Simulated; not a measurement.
# Nb_Al in AlN (F-43m), charge 0, part 2 of 2

One charge state (0) of a substitutional impurity in AlN (F-43m), run in a cell of 54 host atoms with 1 Al taken out and 1 Nb put in.

Plane-wave PAW DFT, r2SCAN; relaxation and single points of a defect supercell.

So far: Starting point; Relaxing the atoms, r2SCAN.

### Step 2. Relaxing the atoms, r2SCAN (continued)

Level of this step: plane-wave PAW DFT, r2SCAN; relaxation of all atoms of a defect supercell; PAW set soft_1.

The steps of the relaxation:

```
step  energy less that of the first step (eV)  largest force component (eV/Å)
   1                                   0.0000                          3.4903
   2                                  -2.1310                          1.1889
   3                                  -2.5719                          1.6834
   4                                  -2.7193                          0.1835
   5                                  -2.7044                          0.3717
   6                                  -2.7308                          0.0528
   7                                  -2.7315                          0.0596
   8                                  -2.7296                          0.0713
   9                                  -2.7329                          0.0158
```

Relaxation steps 5, 8 were tried and not accepted.

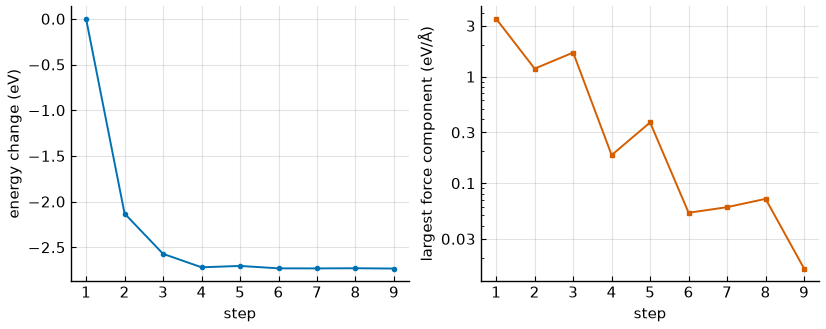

Energy and largest force along the relaxation.

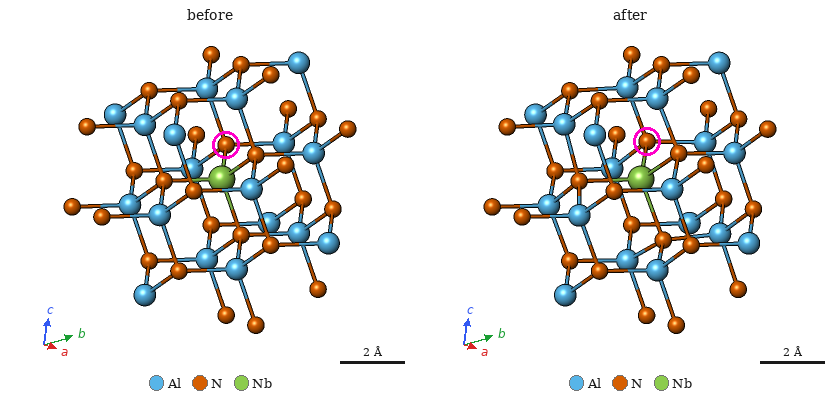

Before and after: the atoms that start within 5 Å of the centre. N18, which moves most, is ringed if it is among them.

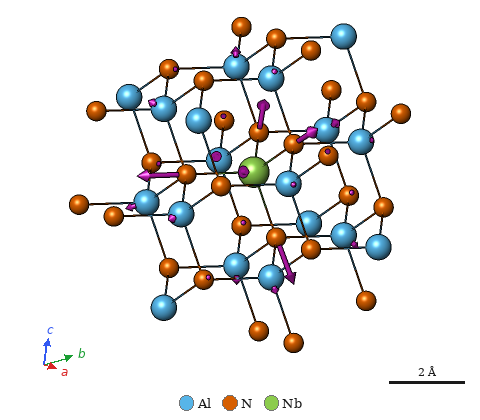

Displacements in the relaxation from the typed sites near the centre, exaggerated, the mean shift taken out; the longest in the cell stands for 0.19 Å.

The atoms that moved most (Å, from the sites as typed, ahead of the random displacement, the mean shift of all atoms taken out):

```
atom      dx      dy      dz  length
 N18   0.115  -0.107  -0.106   0.190
 N30  -0.100   0.107  -0.096   0.175
 N34  -0.094  -0.090   0.104   0.167
 N36   0.075   0.078   0.081   0.135
Nb35  -0.015  -0.040  -0.055   0.069
Al17   0.010  -0.038  -0.035   0.053
Al13   0.036  -0.003  -0.030   0.047
 Al5   0.034  -0.030  -0.002   0.046
```

The largest force component ends at 0.0158 eV/Å, within the tolerance of 0.02 eV/Å. The energy fell by 2.73 eV, counted from the randomly displaced start.

Neighbours of Nb35 at the end:

```
atom  distance (Å)
 N18         2.036
 N30         2.052
 N34         2.060
 N36         2.090
Al17         3.075
Al29         3.085
Al33         3.090
Al13         3.108
 Al5         3.118
Al25         3.118
Al21         3.134
Al31         3.145
Al47         3.146
Al51         3.153
Al23         3.156
```

### Step 3. Levels and charges at this geometry

Defect states can disperse in a cell of this size, so the energy is taken again at a 2×2×2 shifted mesh, on the relaxed structure. This run also reports how far each state near the gap is spread, and the spin density at the nuclei.

The sampling is now a 2×2×2 shifted mesh.

q0_M2.point/input.yaml reads:

```yaml
crystal:
  checkpoint: "../q0_M2.relax.run"
  host: checkpoint
basis:
  ecutwfc: 500
  xc_grid: 2
hamiltonian:
  xc: r2scan
  pseudopotentials: { kind: paw, paw: { folder: soft_1 } }
kpoints:
  mp_grid: { grid: [2, 2, 2], shift: [0.5, 0.5, 0.5] }
magnetization:
  spin_polarized: true
  initial_magnetization: 2
  spin_locking: { lock_magnetization: hard }
scf:
  occupations: { method: fermi_dirac, width: 0.01 }
  max_iter: 80
output:
  forces: true
  eigenvalues: true
  charged_corrections:
    epsilon: 4.64
    static_epsilon: 8.51
    defect_position: [0.333333, 0.666667, 0.666667]
  eigenstates: { localisation: true }
  populations: true
  efg: {}
  band_densities: [{ bands: [v1, v1] }, { bands: [c1, c1] }]
  write_density: true
  write_potential: true
  volumetric_format: npy
  elf: true
checkpoint:
  read: "../q0_M2.relax.run"
  write: "../q0_M2.point.run"
  compress: false
  write_wavefunctions: false
  write_every: 100000
```

On the command line:

```
$ dft run input.yaml --threads 4 --pin off --max-ram 7536MiB --backend cpu --events-out ev --progress --plain --runs-dir out
```

Numbers of over 12 decimals in the logs are rounded to 6 here.

What it wrote:

```text
[...]
crystal.checkpoint: the structure is that of <dir>, a `relax` run, at its step 9: its result, under r2scan at a charge of 0 e; 54 atoms read, 1 with a starting moment; crystal.structure_sha256 for this input is
Nb: output.efg is read without spin–orbit coupling, which moves field gradients at and beside such atoms by some per cent and up to a factor of two; PAW files take it under magnetization.noncollinear and magnetization.spin_orbit
[...]
Crystal: 54 atoms, lattice volume = 563.102 Å³
Basis set: ecut = 500 eV, 14331 PW (Γ), exchange–correlation on 144×144×144 points (8 copies of the dense FFT grid, shifted against one another)
Bands: 168, of which v1, the nominal top of the filled ones, is band 113 counted from 1 (112 counted from 0)
Symmetry: 1 space group operations
[...]
k-points: 4 of 8 (time reversal used)
[...]
Stability of the state it starts from, as read at its close in the collinear treatment: not read, because the mixer in use, unlike msr1, does not test its closes by its own steps (another_mixer); its run was given moments
Starting moments: Σ|m| = 2 μB on 1 of 54 sites; this step starts from the density that it was given
[...]
SCF iter  11: F=-29086.453292 eV  HF=-29086.453292 eV  |F-HF|=4.47e-9  |Δ(HF+E_count)|=   1.86e-8  Δρ=1.48e-6 (↑1.33e-6 ↓1.48e-6)  dr2=2.40e-8  dr2_τ=3.92e-10  dr2_m=7.83e-10  M=2.000 μB ∫|m|=2.124 μB  ethr=4.42e-11  ⟨swp⟩=11.0  Hψ=7426  notcnv=0
SCF 1 converged in 11 iterations: F = -29086.453292 eV  dr2 = 2.40e-8
[...]
this state was not tested for a lower state beside it, because the mixer in use, unlike msr1, does not test its closes by its own steps (another_mixer; see scf.mixing.algorithm and scf.lower_state_search)
SCF converged after 11 iterations
Magnetization: 2.0000 μB (114.0000 up, 112.0000 down)
Absolute magnetization: 2.1274 μB (∫|ρ↑−ρ↓|, with the PAW one-centre terms)
[...]
Per-site moments (μB) at R_I (Å): [(0.000315927, 0.779717), (-0.000105591, 0.780067), (0.000243145, 0.780086), [... 51 left out ...]
Free energy (F): -29086.453292 eV
[...]
Internal energy: -29086.453292 eV  (E = F + TS)
E sigma→0 (E₀):  -29086.453292 eV
Entropy (-TS):   -0.000000 eV (-0.000 meV/atom)
Fermi energy:    10.907980 (↑ 10.907980, ↓ 9.068576) eV
[...]
--- Forces (eV/Å), atoms counted from 1 ---
  atom   1  Al     0.02798767     0.06014668     0.05711892
  atom   2  N     -0.03991248    -0.02389741    -0.02482045
  [... 15 atoms left out ...]
  atom  18  N     -0.06911780     0.03081155     0.01820661
  [... 2 atoms left out ...]
  atom  21  Al     0.04286561     0.05865006     0.07359591
  [... 1 atom left out ...]
  atom  23  Al    -0.01914585     0.04125261    -0.01706356
  [... 1 atom left out ...]
  atom  25  Al     0.05137010     0.07181703     0.06047324
  [... 4 atoms left out ...]
  atom  30  N      0.03196484    -0.01133022     0.00637036
  atom  31  Al    -0.02739039    -0.02499350     0.03313719
  [... 2 atoms left out ...]
  atom  34  N      0.03049396     0.01274725     0.00848209
  atom  35  Nb    -0.12292814    -0.20392519    -0.22968661
  atom  36  N      0.04390752     0.09633284     0.11325683
  [... 16 atoms left out ...]
  atom  53  Al     0.05046501    -0.01414907    -0.01299340
  [... 1 atom left out ...]
  max |Σ_I F_I| component: 1.12e-2 eV/Å
--- PAW observables at the nuclei: V_zz in 10²¹ V/m², potentials from the cell's mean, atoms counted from 1 ---
  [... 34 lines on atoms farther from the defect left out ...]
  atom  18  N  V_zz =    -1.212559   η = 0.2833   by run symmetry: allowed
            electrostatic potential = -517.021407 V   contact ρ = 1411.619184 e/Å³   contact ρ_s (e/Å³): all electrons -0.039395, valence -0.027536
  [... 4 lines on atoms farther from the defect left out ...]
  atom  21  Al V_zz =    -0.639291   η = 0.5375   by run symmetry: allowed
[...]
atom  23  Al V_zz =    -0.557387   η = 0.5097   by run symmetry: allowed
[...]
atom  25  Al V_zz =    -0.686124   η = 0.4364   by run symmetry: allowed
[...]
atom  30  N  V_zz =    -0.949637   η = 0.4766   by run symmetry: allowed
[...]
atom  31  Al V_zz =    -0.554042   η = 0.5254   by run symmetry: allowed
[...]
atom  34  N  V_zz =    -0.821555   η = 0.5123   by run symmetry: allowed
[...]
atom  35  Nb V_zz =    -1.057211   η = 0.4178   by run symmetry: allowed
[...]
atom  36  N  V_zz =    -0.213440   η = 0.6357   by run symmetry: allowed
[...]
atom  53  Al V_zz =    -0.565548   η = 0.4471   by run symmetry: allowed
[...]
--- Band table (eV; the first three rows and the last of 8) ---
[...]
[... further k-points left out ...]
--- Löwdin populations: 54 sites ---
  site symbol       q [e]    m [muB]
     0     Al      1.8902     0.0030
     1      N      6.0449    -0.0001
  [... 15 atoms left out ...]
    17      N      5.9364     0.0041
  [... 2 atoms left out ...]
    20     Al      1.9021     0.0122
  [... 1 atom left out ...]
    22     Al      1.9023     0.0156
  [... 1 atom left out ...]
    24     Al      1.9026     0.0122
  [... 4 atoms left out ...]
    29      N      5.9400     0.0095
    30     Al      1.9026     0.0160
  [... 2 atoms left out ...]
    33      N      5.9417     0.0120
    34     Nb     12.1162     1.6769
    35      N      5.9443     0.0216
  [... 16 atoms left out ...]
    52     Al      1.9014     0.0148
  [... 1 atom left out ...]
  spilling = 0.007717 (of n_electrons = 226.000000)
--- Band densities, each state counted as filled ---
  window                                       electrons  max residual (eV)  cut levels
  bands: [v1, v1]                    1.000000 + 1.000000             1.7e-4           0
  bands: [c1, c1]                    1.000000 + 1.000000             1.7e-4           0
```

The job ended after 2.1 min (4 threads of Arm Neoverse V1, shared host; peak memory 3 GiB; 8.1 min of CPU time).

In the SCF lines HF is the Harris–Foulkes energy and dr2 the Hartree energy of the density residual, in eV; the loop may stop once dr2 is under the threshold and the program's other checks hold. Hψ counts applications of the Hamiltonian.

Under r2SCAN at a 2×2×2 shifted mesh the largest force component on this structure is 0.23 eV/Å, so it isn't at rest in these settings.

From eigenstates.tsv, first k-point; energies on the run's zero. The participation number counts the atoms that a state is spread over, of 54; bands count from 0.

```
spin  band  energy (eV)  occupation  participation  largest share on  share
down   106        6.662        1.00           28.1               N16   0.07
down   107        6.667        1.00           28.6               N28   0.08
down   108        6.781        1.00           31.3               N32   0.07
down   109        6.792        1.00           30.4               N18   0.07
down   110        6.960        1.00           29.8               N38   0.05
down   111        6.963        1.00           29.9               N38   0.05
down   112       11.798        0.00           17.2              Nb35   0.20
down   113       11.893        0.00           19.0              Nb35   0.19
down   114       11.898        0.00           18.7              Nb35   0.19
down   115       12.357        0.00           53.2              Nb35   0.03
down   116       12.479        0.00           10.8              Nb35   0.28
  up   108        6.758        1.00           32.7               N32   0.07
  up   109        6.766        1.00           32.1               N54   0.07
  up   110        6.948        1.00           29.4               N38   0.05
  up   111        6.951        1.00           29.4               N38   0.05
  up   112       10.611        1.00            2.6              Nb35   0.61
  up   113       10.624        1.00            2.7              Nb35   0.60
  up   114       11.592        0.00           11.3              Nb35   0.26
  up   115       11.747        0.00           10.5              Nb35   0.28
  up   116       11.757        0.00           10.5              Nb35   0.28
  up   117       12.298        0.00           50.5              Nb35   0.04
  up   118       12.423        0.00           42.7              Nb35   0.07
```

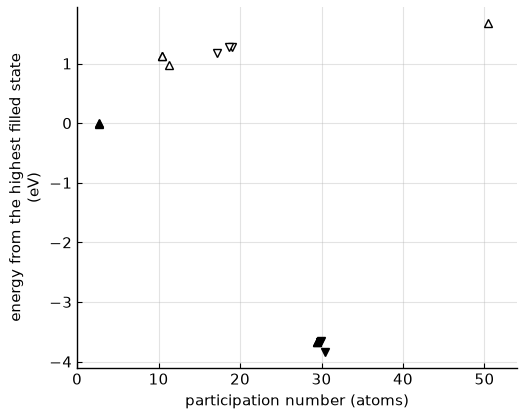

States next to the filling edge at the first k-point: energy against spread. Filled marks are occupied, open marks empty; triangles up and down are the spins.

Under r2SCAN at the first k-point of a 2×2×2 shifted mesh, the highest filled state is spin up, spread over 3 of 54 atoms, and the lowest empty one, 0.97 eV above it, is spin up, spread over 11 of 54 atoms.

Valence electrons by atom (Löwdin), nearest atoms first, with the excess over far atoms of the same element, which can also hold differences between inequivalent host sites (the log counts sites from 0):

```
atom  distance from the centre (Å)  electrons  excess
Nb35                          0.07     12.116       -
 N36                          2.03      5.944  -0.107
 N34                          2.06      5.942  -0.109
 N30                          2.07      5.940  -0.111
 N18                          2.08      5.936  -0.115
Al31                          3.10      1.903   0.014
Al53                          3.11      1.901   0.013
Al23                          3.11      1.902   0.014
```

The largest moments in the atoms' spheres: Nb35 0.80, N36 0.02, N34 0.01, N30 0.01, N18 0.01, Al31 0.00 μB.

Contact couplings A = (2/3) μ0 ge μB gN μN ρs / (2S h), for each element's most abundant magnetic isotope:

```
atom  isotope  distance from the centre (Å)  contact spin density (e/Å³)  A (MHz)
Nb35     93Nb                          0.07                        -3.26   -264.7
Al53     27Al                          3.11                        0.160     13.9
Al23     27Al                          3.11                        0.160     13.8
Al31     27Al                          3.10                        0.157     13.5
Al29     27Al                          3.13                        0.155     13.4
Al33     27Al                          3.13                        0.153     13.2
Al17     27Al                          3.14                        0.153     13.2
Al21     27Al                          3.13                        0.138     11.9
Al25     27Al                          3.12                        0.137     11.8
Al51     27Al                          3.13                        0.131     11.3
```

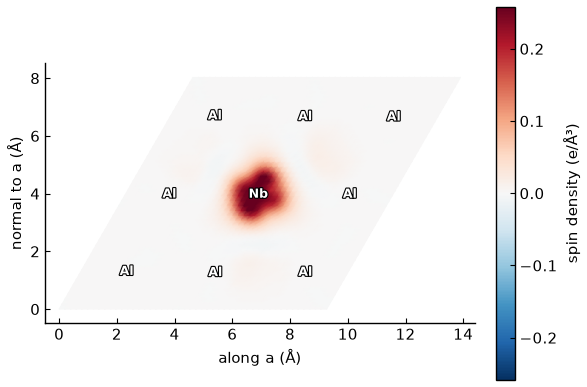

Spin density in the ac plane at fractional y = 0.667, through the centre, with atoms of Al and Nb within 0.45 Å of it.

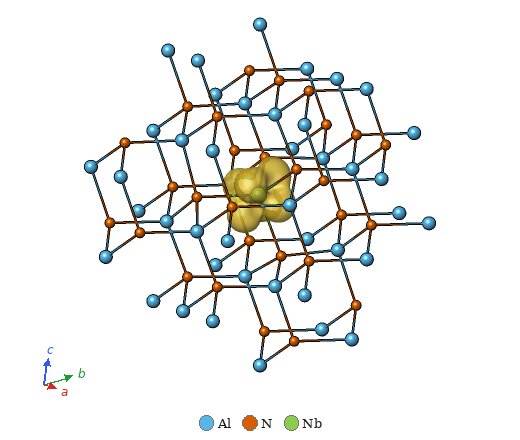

Surface of spin density = 0.11 e/Å³, which holds about 50 % of the integral of its size. Atoms within 5.5 Å of the centre are drawn.

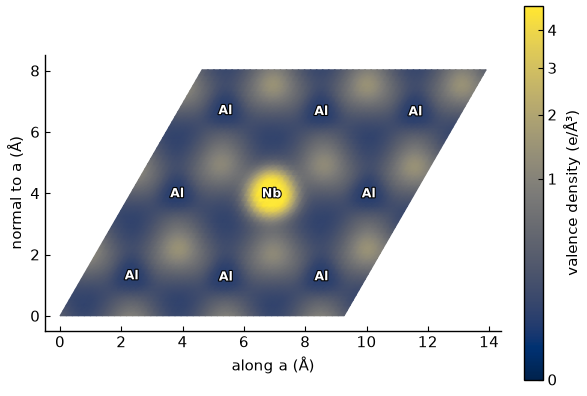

Valence density in the ac plane at fractional y = 0.667, through the centre, with atoms of Al and Nb within 0.45 Å of it. It is the smooth field of the valence electrons, not physical close to the nuclei. The colour scale is stretched toward low values.

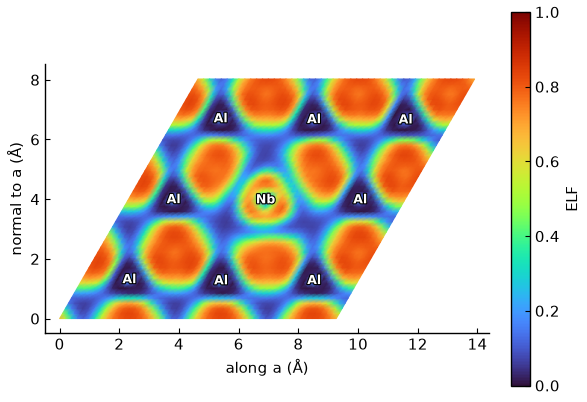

ELF in the ac plane at fractional y = 0.667, through the centre, with atoms of Al and Nb within 0.45 Å of it. It is the smooth field of the valence electrons, not physical close to the nuclei.

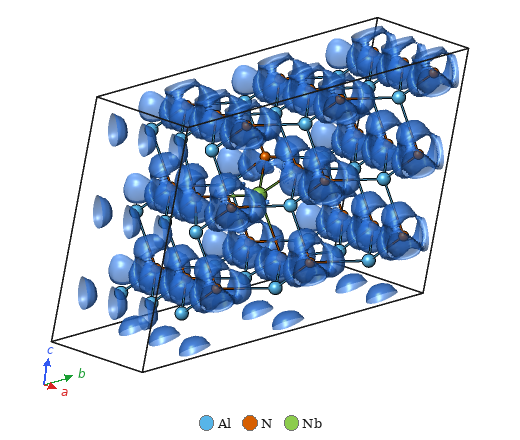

Surface of ELF = 0.82.

From the caveats of place-levels on the r2SCAN run of this state at a 2×2×2 shifted mesh, each cut to its opening words:

- charge 0 (2 μB): its alignment with the host at atomic sites is doubtful: the mean over the far sites moves by +0.1217 eV from their farther parts to their nearer, more than [...]
- charge 0 (2 μB): flagged: stability check not made

### Step 4. Results

```json
{"charge": "0", "total moment": "2.00 μB, locked in the input", "energy gained in the first finished relaxation of this state as set up": "2.73 eV, from the randomly displaced start", "largest displacement from the ideal sites": "0.19 Å", "neighbours of Nb35": "N 2.04, N 2.05, N 2.06, N 2.09, Al 3.07, Al 3.08, Al 3.09, Al 3.11, Al 3.12, Al 3.12, Al 3.13 Å", "move of Nb35 off its site": "0.07 Å", "highest filled state at the first k-point": "spin up, spread over 3 of 54 atoms", "lowest empty state at the first k-point": "0.97 eV above it, spin up, spread over 11 of 54 atoms"}
```

What this shows: At charge 0 the cell relaxes by 2.73 eV from its start (a figure that depends in part on that start) in its first finished relaxation; after the last one (r2SCAN) atoms stand up to 0.19 Å from the ideal sites; at the first k-point the highest filled state is spread over 3 of 54 atoms and the lowest empty one lies 0.97 eV above it. place-levels (r2SCAN) holds charge 0 at 2 μB (lowest) and 0 μB (0.24 eV over the lowest), and puts (+1/0) at 3.38 eV and (0/−1) at 3.96 eV above the valence top, with a gap of 3.92 eV. The energy fell by 2.733 eV from the randomly displaced start; against the sites as typed, N18 ends farthest off, by 0.19 Å, once the mean shift is taken out. Keep in mind: r2SCAN makes the gap too small and tends to spread out bound carriers; force components of up to 0.23 eV/Å remain in a run at the final settings.

[Logs are printed without paths, hosts, clocks, repeated set-up lines and the standing remarks that a program may print on its own settings, such as how far it seeks lower states.]

[Hosts, paths, dates, database ids (printed as entryN), source tags and the programs' standing remarks are cut or masked in the printed files.]

[A defect's name tells the site on which it was built; relaxed atoms can leave that site.]

[For some hosts the program warned that the k-mesh of the response run may be too coarse for force constants and the static dielectric constant; such warnings are not shown here.]
